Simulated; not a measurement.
## The vacancy V_Rh in MgRh2O4 (Fd-3m) at charge −2

Aim: the structure, spin and electronic states of V_Rh in MgRh2O4 (Fd-3m) with charge −2. The model is a cell of 56 host atoms with 1 Rh taken out.

Program: an electronic-structure code. Level of theory: plane-wave PAW DFT, PBEsol and LDA; relaxation and single points of a defect supercell at fixed charge in a uniform background. Results are calculated unless marked as measured.

## (1) The starting structure

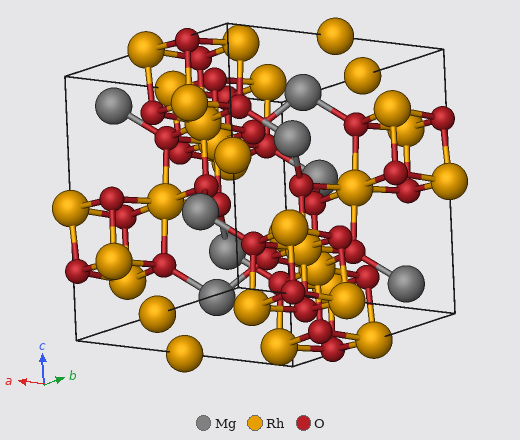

The starting structure, seen from a free direction (magnesium grey, rhodium orange, oxygen red). Bonds to atoms that aren't drawn are left out. Some periodic images of atoms are drawn too.

The cell holds 55 atoms: 8 Mg, 15 Rh and 32 O. Its edges and angles: a = 8.527 Å, b = 8.527 Å, c = 8.527 Å, α = 90.0°, β = 90.0°, γ = 90.0°. It derives from MgRh2O4 (space group Fd-3m). Nearest the centre at fractional (0.375, 0.125, 0.375): O41 at 2.04 Å, O44 at 2.04 Å, O54 at 2.04 Å, O36 at 2.04 Å, O28 at 2.04 Å, O32 at 2.04 Å, Rh10 at 3.01 Å, Rh16 at 3.01 Å. The cell carries charge −2.

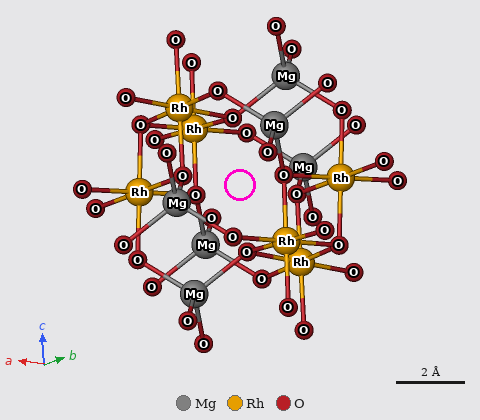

The atoms within 5 Å of the centre. A ring marks the centre wherever it is empty.

Known beforehand: the electronic dielectric constant, 7.23, and the static one, 10.77, computed on the host (DFPT, PBEsol).

The cell's shortest repeat is 8.5 Å.

The total moment is held at 1 μB.

## (2) Geometry, PBEsol

Random displacements of about 0.05 Å break the site symmetry at the start, so that the relaxation can reach a distorted minimum if there is one. Forces are taken at the zone centre alone. The cell holds 2 electrons more than the neutral one, with a uniform background that keeps it neutral on the whole. The electron count is odd, so at least one spin is unpaired; this run locks the moment at 1 μB.

The input, qm2_M1.relax/input.yaml:

```yaml
crystal:
  lattice:
    - [8.52662362, 0.0, 0.0]
    - [0.0, 8.52662362, 0.0]
    - [0.0, 0.0, 8.52662362]
  atoms:
    - { symbol: Mg, position: [0.25, 0.25, 0.75] }
    - { symbol: Mg, position: [0.25, 0.75, 0.25] }
    - { symbol: Mg, position: [0.75, 0.25, 0.25] }
    - { symbol: Mg, position: [0.75, 0.75, 0.75] }
    - { symbol: Mg, position: [0.0, 0.0, 0.5] }
    - { symbol: Mg, position: [0.0, 0.5, 0.0] }
    - { symbol: Mg, position: [0.5, 0.0, 0.0] }
    - { symbol: Mg, position: [0.5, 0.5, 0.5] }
    - { symbol: Rh, position: [0.375, 0.375, 0.125] }
    - { symbol: Rh, position: [0.375, 0.875, 0.625] }
    - { symbol: Rh, position: [0.875, 0.375, 0.625] }
    - { symbol: Rh, position: [0.875, 0.875, 0.125] }
    - { symbol: Rh, position: [0.375, 0.625, 0.875] }
    - { symbol: Rh, position: [0.875, 0.125, 0.875] }
    - { symbol: Rh, position: [0.875, 0.625, 0.375] }
    - { symbol: Rh, position: [0.125, 0.375, 0.375] }
    - { symbol: Rh, position: [0.125, 0.875, 0.875] }
    - { symbol: Rh, position: [0.625, 0.375, 0.875] }
    - { symbol: Rh, position: [0.625, 0.875, 0.375] }
    - { symbol: Rh, position: [0.125, 0.125, 0.125] }
    - { symbol: Rh, position: [0.125, 0.625, 0.625] }
    - { symbol: Rh, position: [0.625, 0.125, 0.625] }
    - { symbol: Rh, position: [0.625, 0.625, 0.125] }
    - { symbol: O, position: [0.11403531, 0.38596469, 0.61403531] }
    - { symbol: O, position: [0.11403531, 0.88596469, 0.11403531] }
    - { symbol: O, position: [0.61403531, 0.38596469, 0.11403531] }
    - { symbol: O, position: [0.61403531, 0.88596469, 0.61403531] }
    - { symbol: O, position: [0.13596469, 0.13596469, 0.36403531] }
    - { symbol: O, position: [0.13596469, 0.63596469, 0.86403531] }
    - { symbol: O, position: [0.63596469, 0.13596469, 0.86403531] }
    - { symbol: O, position: [0.63596469, 0.63596469, 0.36403531] }
    - { symbol: O, position: [0.36403531, 0.36403531, 0.36403531] }
    - { symbol: O, position: [0.36403531, 0.86403531, 0.86403531] }
    - { symbol: O, position: [0.86403531, 0.36403531, 0.86403531] }
    - { symbol: O, position: [0.86403531, 0.86403531, 0.36403531] }
    - { symbol: O, position: [0.36403531, 0.13596469, 0.13596469] }
    - { symbol: O, position: [0.36403531, 0.63596469, 0.63596469] }
    - { symbol: O, position: [0.86403531, 0.13596469, 0.63596469] }
    - { symbol: O, position: [0.86403531, 0.63596469, 0.13596469] }
    - { symbol: O, position: [0.38596469, 0.38596469, 0.88596469] }
    - { symbol: O, position: [0.38596469, 0.88596469, 0.38596469] }
    - { symbol: O, position: [0.88596469, 0.38596469, 0.38596469] }
    - { symbol: O, position: [0.88596469, 0.88596469, 0.88596469] }
    - { symbol: O, position: [0.38596469, 0.11403531, 0.61403531] }
    - { symbol: O, position: [0.38596469, 0.61403531, 0.11403531] }
    - { symbol: O, position: [0.88596469, 0.11403531, 0.11403531] }
    - { symbol: O, position: [0.88596469, 0.61403531, 0.61403531] }
    - { symbol: O, position: [0.13596469, 0.36403531, 0.13596469] }
    - { symbol: O, position: [0.13596469, 0.86403531, 0.63596469] }
    - { symbol: O, position: [0.63596469, 0.36403531, 0.63596469] }
    - { symbol: O, position: [0.63596469, 0.86403531, 0.13596469] }
    - { symbol: O, position: [0.11403531, 0.11403531, 0.88596469] }
    - { symbol: O, position: [0.11403531, 0.61403531, 0.38596469] }
    - { symbol: O, position: [0.61403531, 0.11403531, 0.38596469] }
    - { symbol: O, position: [0.61403531, 0.61403531, 0.88596469] }
  host:
    repeats: [1, 1, 1]
    atoms:
      - { symbol: Mg, position: [0.25, 0.25, 0.75] }
      - { symbol: Mg, position: [0.25, 0.75, 0.25] }
      # ... 54 more atoms of the perfect host
total_charge: -2
basis:
  ecutwfc: 420
  xc_grid: 2
hamiltonian:
  xc: pbesol
kpoints:
  mp_grid: { grid: [1, 1, 1] }
magnetization:
  spin_polarized: true
  initial_magnetization: 1
  spin_locking: { lock_magnetization: hard }
scf:
  occupations: { method: fixed }
  max_iter: 60
output:
  forces: true
  charged_corrections:
    epsilon: 7.23
    static_epsilon: 10.77
    defect_position: [0.375, 0.125, 0.375]
relax:
  f_tol: 0.02
  max_steps: 80
  random_displacement: { amplitude: 0.05, seed: 7326 }
checkpoint:
  write: "../qm2_M1.relax.run"
  compress: false
  write_wavefunctions: true
  write_every: 100000
```

Started as:

```
$ dft run input.yaml --threads 4 --pin off --max-ram 6594MiB --backend cpu --events-out ev --progress --plain --runs-dir out
```

Numbers of over 12 decimals in the logs are rounded to 6 here.

What it wrote:

```text
[... repeated set-up lines and file paths are left out, and long positions are rounded to six places ...]
Engine: dft, aarch64-unknown-linux-gnu
Pseudopotentials: kind: paw
Pseudopotential: Mg, paw, valence charge 10, recommended cutoff 420 eV (normal), Mg.paw
Pseudopotential: Rh, paw, valence charge 17, recommended cutoff 420 eV (normal), Rh.paw
Pseudopotential: O, paw, valence charge 6, recommended cutoff 420 eV (normal), O.paw
Functional definition: PBEsol
  exchange = pbesol_x
  correlation = pbesol_c
Crystal: 55 atoms, lattice volume = 619.914 Å³
Basis set: ecut = 420 eV, 12149 PW (Γ), exchange–correlation on 120×120×120 points (8 copies of the dense FFT grid, shifted against one another)
Bands: 320, of which v1, the nominal top of the filled ones, is band 265 counted from 1 (264 counted from 0)
Symmetry: 1 space group operations
k-points: 1
Non-local potential: Mg, projectors of the file, l = 0: 3, l = 1: 2, l = 2: 1
Non-local potential: Rh, projectors of the file, l = 0: 3, l = 1: 2, l = 2: 2, l = 3: 1
Non-local potential: O, projectors of the file, l = 0: 2, l = 1: 2, l = 2: 1
PAW form: soft (Blöchl's): semilocal exchange-correlation on the pseudo side does not see the compensation charge
PAW frozen core: Mg, regenerated for the run's functional, and the local potential with it (the file was generated under x = pbe(κ = 0.804, μ = 0.219515), c = pbe(β = 0.066725))
PAW frozen core: Rh, regenerated for the run's functional, and the local potential with it (the file was generated under x = pbe(κ = 0.804, μ = 0.219515), c = pbe(β = 0.066725))
PAW frozen core: O, regenerated for the run's functional, and the local potential with it (the file was generated under x = pbe(κ = 0.804, μ = 0.219515), c = pbe(β = 0.066725))
PAW one-centre angular grid: Mg, 110 points (default); XC on 64 Gauss nodes
PAW one-centre angular grid: Rh, 590 points (default); XC on 64 Gauss nodes
PAW one-centre angular grid: O, 110 points (default); XC on 64 Gauss nodes
Initial density: superposition of atomic densities (chi_scale 0.1, normalization cell, long waves kept (reshape's long-wave potential 0.26 eV rms))
Starting moments: Σ|m| = 1 μB on 55 of 55 sites
Initial wavefunctions: pseudopotential atomic-orbital guess
Functional: x = pbesol(κ = 0.804, μ = 0.123457), c = pbesol(β = 0.046)
SCF iter   1: F=—  HF=-128294.269138 eV  |F-HF|=—  |Δ(HF+E_count)|=         —  Δρ=6.91e-2 (↑6.91e-2 ↓6.90e-2)  dr2=3.85e1  dr2_m=1.18e-1  M=1.000 μB ∫|m|=1.088 μB  β_m=0.30  ethr=3.10e-3  ⟨swp⟩=5.0  Hψ=2146  notcnv=0  defer=104
preconditioner: auto → Resta (q_TF=auto, 2.657 Å⁻¹)  ε∞=7.7  [insulator: Δε(μ)=0.297 eV  Ē_g=10.722 eV  n_scr=202 (ndim 8)  ℏωp=27.7 eV  f_vac=0.003  ε∞_Penn≈7.7]
spin=Collinear: Resta preconditioning applied to the charge; magnetization (m = ρ↑ − ρ↓) channel mixes plain (no charge-response kernel on spin).
SCF iter   2: F=—  HF=-128289.656474 eV  |F-HF|=—  |Δ(HF+E_count)|=    4.61e0  Δρ=4.67e-2 (↑4.67e-2 ↓4.64e-2)  dr2=1.36e1  dr2_m=5.27e-2  M=1.000 μB ∫|m|=1.099 μB  β_m=0.50  ethr=3.10e-3  ⟨swp⟩=2.0  Hψ=721  notcnv=0  defer=98
SCF iter   3: F=—  HF=-128287.426789 eV  |F-HF|=—  |Δ(HF+E_count)|=    2.23e0  Δρ=1.54e-2 (↑1.48e-2 ↓1.54e-2)  dr2=2.67e0  dr2_m=3.16e-2  M=1.000 μB ∫|m|=1.139 μB  β_m=0.55  ethr=2.57e-3  ⟨swp⟩=2.0  Hψ=948  notcnv=0  defer=98
SCF iter   4: F=—  HF=-128287.171575 eV  |F-HF|=—  |Δ(HF+E_count)|=   2.55e-1  Δρ=5.66e-3 (↑3.38e-3 ↓5.66e-3)  dr2=6.76e-1  dr2_m=1.89e-2  M=1.000 μB ∫|m|=1.180 μB  β_m=0.55  ethr=5.05e-4  ⟨swp⟩=3.0  Hψ=828  notcnv=0  defer=107
SCF iter   5: F=—  HF=-128287.146277 eV  |F-HF|=—  |Δ(HF+E_count)|=   2.53e-2  Δρ=2.69e-3 (↑2.31e-3 ↓2.69e-3)  dr2=1.71e-1  dr2_m=1.98e-3  M=1.000 μB ∫|m|=1.191 μB  β_m=0.67  ethr=1.28e-4  ⟨swp⟩=2.0  Hψ=715  notcnv=0  defer=107
SCF iter   6: F=—  HF=-128287.175325 eV  |F-HF|=—  |Δ(HF+E_count)|=   2.90e-2  Δρ=1.52e-3 (↑1.32e-3 ↓1.52e-3)  dr2=5.78e-2  dr2_m=5.52e-4  M=1.000 μB ∫|m|=1.202 μB  β_m=0.65  ethr=3.22e-5  ⟨swp⟩=2.0  Hψ=839  notcnv=0  defer=107
SCF iter   7: F=—  HF=-128287.182050 eV  |F-HF|=—  |Δ(HF+E_count)|=   6.73e-3  Δρ=6.21e-4 (↑5.24e-4 ↓6.21e-4)  dr2=9.49e-3  dr2_m=8.11e-5  M=1.000 μB ∫|m|=1.207 μB  β_m=0.63  ethr=1.09e-5  ⟨swp⟩=2.0  Hψ=839  notcnv=0  defer=107
SCF iter   8: F=—  HF=-128287.184898 eV  |F-HF|=—  |Δ(HF+E_count)|=   2.85e-3  Δρ=1.94e-4 (↑1.81e-4 ↓1.94e-4)  dr2=1.09e-3  dr2_m=9.60e-6  M=1.000 μB ∫|m|=1.208 μB  β_m=0.74  ethr=1.79e-6  ⟨swp⟩=2.0  Hψ=925  notcnv=0  defer=107
SCF iter   9: F=—  HF=-128287.185745 eV  |F-HF|=—  |Δ(HF+E_count)|=   8.48e-4  Δρ=1.43e-4 (↑1.16e-4 ↓1.43e-4)  dr2=5.43e-4  dr2_m=5.49e-6  M=1.000 μB ∫|m|=1.208 μB  β_m=0.72  ethr=2.06e-7  ⟨swp⟩=2.0  Hψ=847  notcnv=0  defer=107
SCF iter  10: F=—  HF=-128287.185863 eV  |F-HF|=—  |Δ(HF+E_count)|=   1.17e-4  Δρ=6.73e-5 (↑5.27e-5 ↓6.73e-5)  dr2=1.02e-4  dr2_m=1.48e-6  M=1.000 μB ∫|m|=1.207 μB  β_m=0.70  ethr=1.03e-7  ⟨swp⟩=2.0  Hψ=835  notcnv=0  defer=107
SCF iter  11: F=—  HF=-128287.185870 eV  |F-HF|=—  |Δ(HF+E_count)|=   7.11e-6  Δρ=3.83e-5 (↑2.87e-5 ↓3.83e-5)  dr2=3.17e-5  dr2_m=5.01e-7  M=1.000 μB ∫|m|=1.207 μB  β_m=0.65  ethr=1.93e-8  ⟨swp⟩=2.0  Hψ=835  notcnv=0  defer=107
SCF iter  12: F=-128287.185868 eV  HF=-128287.185869 eV  |F-HF|=7.89e-7  |Δ(HF+E_count)|=   6.44e-7  Δρ=1.62e-5 (↑1.50e-5 ↓1.62e-5)  dr2=6.20e-6  dr2_m=4.61e-8  M=1.000 μB ∫|m|=1.207 μB  ethr=1.89e-9  ⟨swp⟩=3.0  Hψ=1595  notcnv=0
SCF 1 converged in 12 iterations: F = -128287.185868 eV  dr2 = 6.20e-6
  greatest PAW one-centre occupation: 1.000 electrons in one spin orbital (limit 2), on the Mg atom at site 7 (counted from 0), in its partial waves of l = 0
relax step   1: F+E_penalty+E_count = -128287.18586832 eV  Δ(F+E_penalty+E_count) = +0.000e0 eV  max|allowed force component| = 2.824e0 eV/Å  Δτ_max = 0.0000 Å  (12 SCF iters, dr2 threshold 1.00e-5 eV, accepted)
[... the SCF cycles and remarks between the steps are left out from here to the last step ...]
relax step   2: F+E_penalty+E_count = -128289.25425289 eV  Δ(F+E_penalty+E_count) = -2.068e0 eV  max|allowed force component| = 8.052e-1 eV/Å  Δτ_max = 0.1779 Å  (8 SCF iters, dr2 threshold 1.00e-4 eV, accepted)
relax step   3: F+E_penalty+E_count = -128289.68655532 eV  Δ(F+E_penalty+E_count) = -4.323e-1 eV  max|allowed force component| = 9.025e-2 eV/Å  Δτ_max = 0.0996 Å  (9 SCF iters, dr2 threshold 4.05e-5 eV, accepted)
relax step   4: F+E_penalty+E_count = -128289.69091404 eV  Δ(F+E_penalty+E_count) = -4.359e-3 eV  max|allowed force component| = 1.178e-2 eV/Å  Δτ_max = 0.0143 Å  (8 SCF iters, dr2 threshold 5.09e-7 eV, accepted)
iter 1 solved again at ethr=5.04e-11 eV; its pass at ethr=3.10e-3 eV (dr2=2.67e-7 eV) is discarded
SCF iter   1: F=—  HF=-128289.690914 eV  |F-HF|=—  |Δ(HF+E_count)|=         —  Δρ=3.36e-6 (↑2.89e-6 ↓3.36e-6)  dr2=2.67e-7  dr2_m=2.57e-9  M=1.000 μB ∫|m|=1.189 μB  β_m=0.30  ethr=5.04e-11  ⟨swp⟩=1.0  Hψ=1660  notcnv=0  defer=98
SCF iter   2: F=—  HF=-128289.690914 eV  |F-HF|=—  |Δ(HF+E_count)|=   1.87e-8  Δρ=1.80e-6 (↑1.80e-6 ↓1.80e-6)  dr2=1.03e-7  dr2_m=3.87e-10  M=1.000 μB ∫|m|=1.189 μB  β_m=0.43  ethr=5.04e-11  ⟨swp⟩=2.0  Hψ=773  notcnv=0  defer=98
SCF iter   3: F=-128289.690914 eV  HF=-128289.690914 eV  |F-HF|=3.51e-8  |Δ(HF+E_count)|=   4.41e-8  Δρ=1.19e-6 (↑1.16e-6 ↓1.19e-6)  dr2=5.58e-8  dr2_m=2.13e-10  M=1.000 μB ∫|m|=1.189 μB  ethr=1.89e-11  ⟨swp⟩=3.0  Hψ=1321  notcnv=0
SCF 5 converged in 3 iterations: F = -128289.690914 eV  dr2 = 5.58e-8
relax step   5: F+E_penalty+E_count = -128289.69091416 eV  Δ(F+E_penalty+E_count) = -1.125e-7 eV  max|allowed force component| = 1.173e-2 eV/Å  Δτ_max = 0.0000 Å  (3 SCF iters, accepted)
NSCF: frozen V_eff on 1 k-points
the band table was solved once a step of the walk had ended and its energy, with any forces and stress, was formed, with the checks that follow a solve (2418 applications of the Hamiltonian). They found nothing against the state; [...]
SCF converged after 3 iterations
Magnetization: 1.0000 μB (265.0000 up, 264.0000 down)
Absolute magnetization: 1.1441 μB (∫|ρ↑−ρ↓|, with the PAW one-centre terms)
Spin contamination: 0.0022 ħ² per cell (⟨S²⟩ above its minimum at these occupations)
Per-site moments (μB) at R_I (Å): [(-4.401692773547693e-5, 0.797268), (-4.3783602972718675e-5, 0.797278), (-4.4221903417589885e-5, 0.797312), [... 52 left out ...]
Free energy (F): -128289.690914 eV
Harris-Foulkes:  -128289.690914 eV  (|F-HF|=3.51e-8)
Internal energy: -128289.690914 eV  (E = F + TS)
E sigma→0 (E₀):  -128289.690914 eV
Fermi energy:    12.093509 (↑ 12.093509, ↓ 11.875831) eV
--- Per-component energies (eV) ---
  E_band       = -5910.892172
  E_kinetic    = 14832.639192
  E_local      = -59369.475223  (includes V_loc(G=0)·N_el)
  E_nonlocal   = 7699.505558
  E_hartree    = 21910.778436
  E_xc         = -5869.548642
  E_vxc        = -7458.767187  (∫ρ·V_xc dr)
  E_paw        = -59991.127395  (= ΣΔE_a)
  E_vpaw       = -5436.450770  (= ΣTr[D̂ρ^β])
  E_aug_tail   = 0.095781  (compensation charges beyond the density's cutoff)
  E_ewald      = -47508.301729
  E_core_change = 5.743107  (= ΣΔE_core)
  E_smearing   = -0.000000  (= −TS)
  E_closure    = 0.000000  (closes the sum)
  E_deformation_potential = -36.145014  (in the stress; not in F)
  Σ components = -128289.690914   (vs F -128289.690914, Δ=0.00e0)
--- Forces (eV/Å), atoms counted from 1 ---
  atom   1  Mg    -0.00561425     0.00363552     0.00178323
  atom   2  Mg    -0.00343044    -0.00268450    -0.00403464
  [... 7 atoms left out ...]
  atom  10  Rh    -0.01092757     0.00369502    -0.00182209
  [... 5 atoms left out ...]
  atom  16  Rh     0.00481055    -0.00508718     0.00981812
  [... 2 atoms left out ...]
  atom  19  Rh    -0.00365992     0.00235283    -0.01172661
  atom  20  Rh     0.00484604    -0.01126672     0.00595552
  [... 7 atoms left out ...]
  atom  28  O      0.00855730     0.00840055    -0.00742726
  [... 3 atoms left out ...]
  atom  32  O     -0.00778186    -0.00907686    -0.00845353
  [... 3 atoms left out ...]
  atom  36  O     -0.00811176     0.00795750     0.00823526
  [... 4 atoms left out ...]
  atom  41  O      0.00869693     0.01019521     0.00802680
  [... 2 atoms left out ...]
  atom  44  O      0.01027776    -0.00794421    -0.00899738
  [... 9 atoms left out ...]
  atom  54  O     -0.00730042    -0.00758321     0.00816826
  [... 1 atom left out ...]
  max |Σ_I F_I| component: 2.13e-5 eV/Å
--- Charged-cell corrections in eV (Makov–Payne, q = -2.000 e, ε = 10.770) ---
  F (periodic)     = -128289.690914  (uncorrected; the corrections below are reported, never added to it)
  E_corr1          = +0.889803  (monopole, q²α_M/2εL)
  F Makov-Payne    = -128288.801111  (F + E_corr1; no measured alignment; for a localised charge, not one spread in a band: unchecked)
  no potential alignment in this run, which stands beside a crystal: run the host's input off dft write-host-input, and read the two finished runs by dft place-levels (neither reads a slab, a wire or a sheet, whose cell leaves a vacuum)
--- Band table (eV) ---
  k-point 0 ↑: bands = ["-67.1069", "-67.1040", "-67.1003", "-67.1002", [... 312 left out ...] "19.6413", "19.7326", "19.7329", "19.8392"]
  k-point 0 ↓: bands = ["-67.0908", "-67.0876", "-67.0876", "-67.0830", [... 312 left out ...] "19.6497", "19.7390", "19.7393", "19.8621"]
--- Relaxed structure (5 steps of the walk, 5 accepted, 0 SCFs on fresh bases) ---
  F+E_penalty+E_count = -128289.69091416 eV   max|allowed force component| = 1.173e-2 eV/Å
  atoms:
    - { symbol: Mg, position: [0.253805, 0.245852, 0.751450] }
    - { symbol: Mg, position: [0.253757, 0.748774, 0.254346] }
    [... 7 atoms left out ...]
    - { symbol: Rh, position: [0.374670, 0.876405, 0.623792] }
    [... 5 atoms left out ...]
    - { symbol: Rh, position: [0.126057, 0.373553, 0.375181] }
    [... 2 atoms left out ...]
    - { symbol: Rh, position: [0.623185, 0.876431, 0.375252] }
    - { symbol: Rh, position: [0.126045, 0.125032, 0.126619] }
    [... 7 atoms left out ...]
    - { symbol: O, position: [0.110109, 0.143592, 0.356578] }
    [... 3 atoms left out ...]
    - { symbol: O, position: [0.356015, 0.389429, 0.356626] }
    [... 3 atoms left out ...]
    - { symbol: O, position: [0.356009, 0.143585, 0.110756] }
    [... 4 atoms left out ...]
    - { symbol: O, position: [0.393233, 0.860440, 0.393845] }
    [... 2 atoms left out ...]
    - { symbol: O, position: [0.393206, 0.106366, 0.639681] }
    [... 9 atoms left out ...]
    - { symbol: O, position: [0.639007, 0.106393, 0.393801] }
    [... 1 atom left out ...]
```

Elapsed: 35 s, on 4 threads of Arm Neoverse V2, shared host; peak memory 1.5 GiB.

Relaxation path:

| step | energy less that of the first step (eV) | largest force component (eV/Å) |
| --- | --- | --- |
| 1 | 0.0000 | 2.8235 |
| 2 | -2.0684 | 0.8052 |
| 3 | -2.5007 | 0.0902 |
| 4 | -2.5050 | 0.0118 |
| 5 | -2.5050 | 0.0117 |

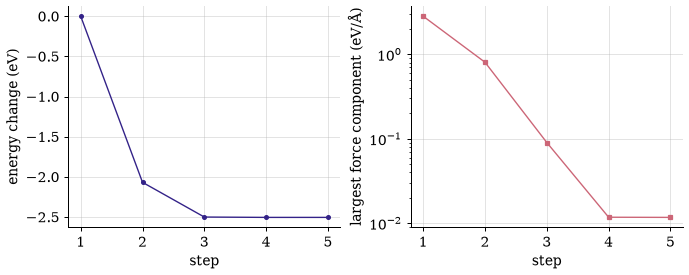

Energy and largest force along the relaxation.

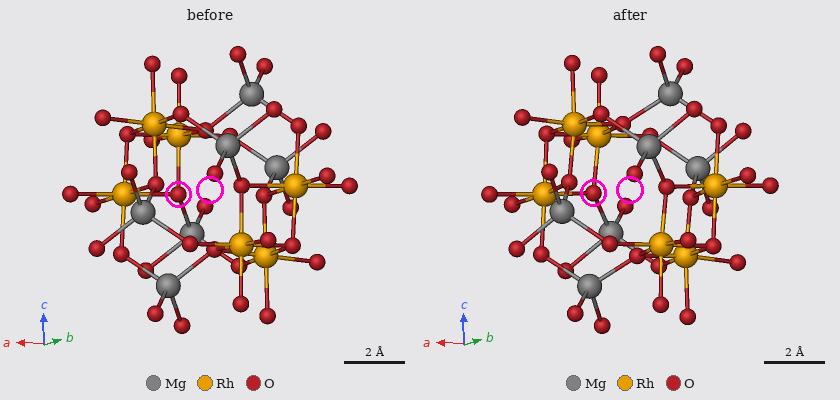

Before and after: the atoms that start within 5 Å of the centre. O41, which moves most, is ringed if it is among them. A ring with no atom in it marks the empty centre.

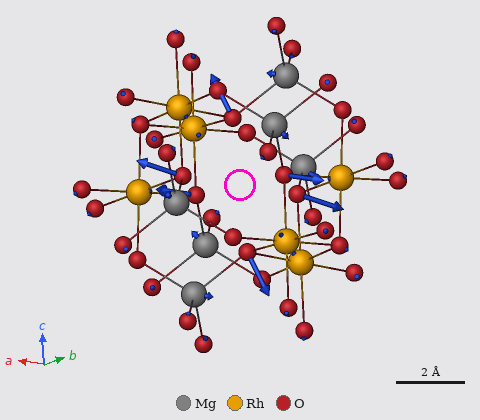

Displacements in the relaxation from the typed sites near the centre, exaggerated, the mean shift taken out; the longest in the cell stands for 0.24 Å. A ring marks the centre wherever it is empty.

The atoms that moved most (Å, from the sites as typed, ahead of the random displacement, the mean shift of all atoms taken out):

| atom | dx | dy | dz | length |
| --- | --- | --- | --- | --- |
| O41 | 0.065 | -0.218 | 0.065 | 0.236 |
| O28 | -0.217 | 0.065 | -0.065 | 0.236 |
| O44 | 0.065 | -0.065 | 0.217 | 0.236 |
| O36 | -0.065 | 0.065 | -0.217 | 0.236 |
| O32 | -0.065 | 0.217 | -0.065 | 0.235 |
| O54 | 0.216 | -0.065 | 0.065 | 0.235 |
| Mg3 | 0.011 | -0.036 | 0.036 | 0.052 |
| Mg8 | -0.035 | 0.011 | -0.036 | 0.052 |

The largest force component ends at 0.0117 eV/Å, within the tolerance of 0.02 eV/Å. The energy fell by 2.51 eV, counted from the randomly displaced start.

The atoms nearest to the centre after the run:

| atom | distance (Å) |
| --- | --- |
| O54 | 2.262 |
| O36 | 2.264 |
| O32 | 2.266 |
| O41 | 2.267 |
| O44 | 2.268 |
| O28 | 2.270 |
| Rh19 | 2.995 |
| Rh9 | 2.996 |
| Rh22 | 2.996 |
| Rh20 | 2.999 |
| Rh10 | 2.999 |
| Rh16 | 3.000 |

[end of part 1 of 2]

[Logs are printed without paths, hosts, clocks, repeated set-up lines and the standing remarks that a program may print on its own settings, such as how far it seeks lower states.]

[Hosts, paths, dates, database ids (printed as entryN), source tags and the programs' standing remarks are cut or masked in the printed files.]

[A defect's name tells the site on which it was built; relaxed atoms can leave that site.]

[For some hosts the program warned that the k-mesh of the response run may be too coarse for force constants and the static dielectric constant; such warnings are not shown here.]
